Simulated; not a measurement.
# SbPb (Fm-3m): displacement scan with seeded SCF runs, by script

The task is a displacement scan with seeded SCF runs, for SbPb (Fm-3m).

Computed with the Python package of the program. Level of theory: DFT LDA, plane waves, PAW.

## (1) Starting point

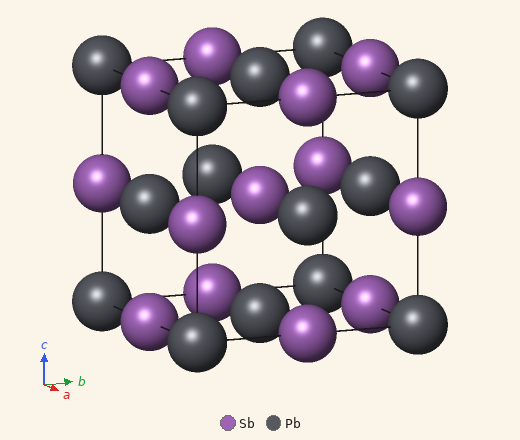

The starting structure, viewed slightly off an axis; antimony purple, lead dark grey. The cell is the conventional one. Atoms on cell faces are repeated.

No structure file is read: the coordinates are typed or built in the script.

## (2) The script

Input file sbpb.py:

```python
'''Move one atom of SbPb step by step, each SCF seeded by the last.'''

import dft as az
import numpy as np

FUNCTIONAL = 'LDA'
FILLING = 'Marzari-Vanderbilt'
SMEARING_WIDTH = 0.02
ECUT = 530
TOLERANCE = 1e-09
MAX_ITERATIONS = 150
EXTRA_BANDS = 6

vectors = np.array([
    [0.0, 3.16124, 3.16124],
    [3.16124, 0.0, 3.16124],
    [3.16124, 3.16124, 0.0],
])
cell = (
    az.Lattice.of(vectors)
    .atom('Sb', [0.5, 0.5, 0.5])
    .atom('Pb', [0.0, 0.0, 0.0])
)

start = np.array(cell.resolved().sites[0].position)
previous, rows = None, []
for step in range(6):
    target = start + step * 0.015 * np.eye(3)[1]
    calculation = (
        cell.move(0, to=target).calculation()
        .functional(FUNCTIONAL)
        .kpoints(5)
        .occupations(FILLING, width=SMEARING_WIDTH)
        .basis(ECUT, density_ratio=8)
        .scf(tolerance=TOLERANCE, max_iterations=MAX_ITERATIONS, extra_bands=EXTRA_BANDS, algorithm='direct_min')
        .forces()
    )
    session = calculation.session()
    if previous is not None:
        session.seed_next_step(previous)
    previous = session.plan(retain='wavefunctions').execute()
    r = previous.report
    shift = float(np.linalg.norm((target - start) @ np.array(r['lattice']['cell_ang'])))
    rows.append((step, shift, r['lagrangian_ev'], float(np.linalg.norm(r['forces_ev_ang'][0])), r['n_iterations'], r['n_symmetry_ops']))
rows = [(row[0], row[1], 1000 * (row[2] - rows[0][2]), *row[3:]) for row in rows]
for row in rows:
    print('; '.join(f'{name} = {round(v, 4) if isinstance(v, float) else v}' for name, v in zip(['step', 'moved A', 'dE meV', 'force on it eV/A', 'iterations', 'symmetry operations'], row)))
```

## (3) The input behind the calls

The engine receives this input (first run):

```yaml
crystal:
  lattice:
    - [0.0, 3.16124, 3.16124]
    - [3.16124, 0.0, 3.16124]
    - [3.16124, 3.16124, 0.0]
  atoms:
    - { symbol: Sb, position: [0.5, 0.5, 0.5] }
    - { symbol: Pb, position: [0.0, 0.0, 0.0] }
basis:
  ecutwfc: 530.0
  ecutrho_ratio: 8
kpoints:
  mp_grid:
    grid: [5, 5, 5]
hamiltonian:
  xc: lda
scf:
  max_iter: 150
  algorithm: direct_min
  n_extra_bands: 6
  convergence:
    dr2_threshold: 1.0e-09
  occupations:
    method: cold
    width: 0.02
output:
  forces: true
```

## (4) Running it

Command:

```bash
$ python sbpb.py
```

What it wrote:

```text
step = 0; moved A = 0.0; dE meV = 0.0; force on it eV/A = 0.0; iterations = 7; symmetry operations = 48
step = 1; moved A = 0.0671; dE meV = 3.0406; force on it eV/A = 0.0927; iterations = 7; symmetry operations = 4
step = 2; moved A = 0.1341; dE meV = 12.9498; force on it eV/A = 0.208; iterations = 8; symmetry operations = 4
step = 3; moved A = 0.2012; dE meV = 31.6874; force on it eV/A = 0.3454; iterations = 9; symmetry operations = 4
step = 4; moved A = 0.2682; dE meV = 57.9218; force on it eV/A = 0.4745; iterations = 9; symmetry operations = 4
step = 5; moved A = 0.3353; dE meV = 94.7243; force on it eV/A = 0.6362; iterations = 8; symmetry operations = 4
```

Run time: 40 s. Hardware: 1 thread of Intel Xeon Platinum 8488C (Sapphire Rapids), shared host; peak memory 0.55 GiB.

## (5) Inputs of later runs

The engine's inputs for some of the other runs:

Run 3, against run 1:

```diff
@@ -7 +7 @@
-    - { symbol: Sb, position: [0.5, 0.5, 0.5] }
+    - { symbol: Sb, position: [0.5, 0.53, 0.5] }
```

Run 5, against run 1:

```diff
@@ -7 +7 @@
-    - { symbol: Sb, position: [0.5, 0.5, 0.5] }
+    - { symbol: Sb, position: [0.5, 0.56, 0.5] }
```

Run 6, against run 1:

```diff
@@ -7 +7 @@
-    - { symbol: Sb, position: [0.5, 0.5, 0.5] }
+    - { symbol: Sb, position: [0.5, 0.575, 0.5] }
```

Lines on the test bed's own set-up are left out of the output.

## (6) Run by run

The 6 runs, in the order started:

| run | shift of atom 1 from run 1 (Å) | energy from run 1 (meV/atom) | SCF cycles | CPU time (s) |
| --- | --- | --- | --- | --- |
| 1 | 0.000 | 0.00 | 7 | 2.4 |
| 2 | 0.067 | 1.52 | 7 | 7 |
| 3 | 0.134 | 6.47 | 8 | 7.2 |
| 4 | 0.201 | 15.84 | 9 | 8.1 |
| 5 | 0.268 | 28.96 | 9 | 7.5 |
| 6 | 0.335 | 47.36 | 8 | 6.7 |

Energies are free energies F = E - TS of the smeared occupations. 

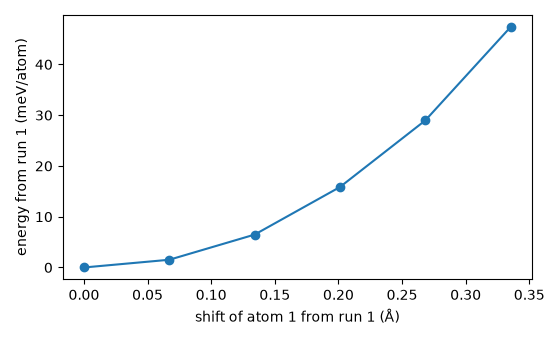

Energy against shift of atom 1 from run 1; lines join the points.

## (7) What came out

```
                                    quantity           value
                               runs compared               6
                             range of energy  47.36 meV/atom
lowest point, shift of atom 1 from run 1 (Å)           0.000
```

The lowest point is at the first value of the scan; the highest lies 47.4 meV/atom above it. The mesh is modest for a metal, so energies can be off by several to tens of meV an atom and pressures by half a GPa or more; differences at equal mesh fare better. Spin-orbit coupling, which matters for elements this heavy, is left out. The structure comes from a database of computed cells and needn't be a stable or known phase. The first step keeps the crystal's symmetry; the moved atom lowers it.
